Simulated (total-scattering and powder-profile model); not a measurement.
# Which structure has these distances?

The pair distribution function below belongs to a cubic compound of gallium and phosphorus in the ratio 1 : 1. It was computed for X-rays, with data up to Q = 20 Å⁻¹. What is the structure, and how long is the edge of its cell?

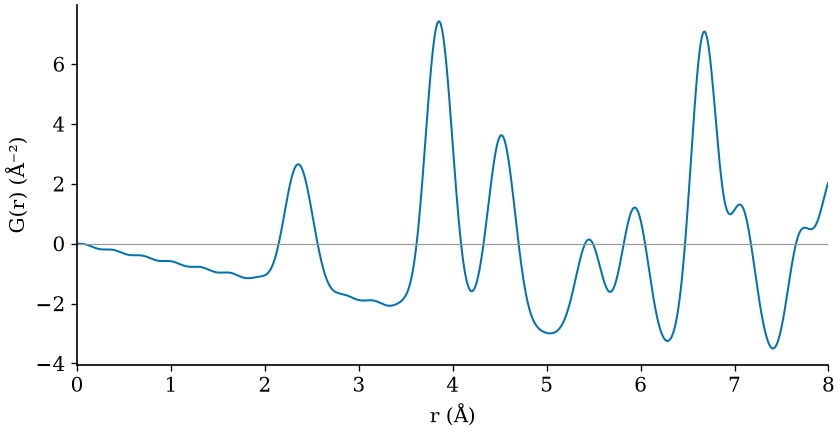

**Solution.** The first three peaks stand at 2.35 Å, 3.85 Å and 4.52 Å, in the ratio 1 : 1.64 : 1.92. For a compound AB the common cubic types give 1 : √2 : √3 (rock salt), 1 : 1.63 : 1.91 (zinc blende) and 1 : 1.15 : 1.63 (caesium chloride), so this is zinc blende. The edge is a = 4r₁/√3 = 5.43 Å; the structure of GaP used for the curve has 5.450 Å.
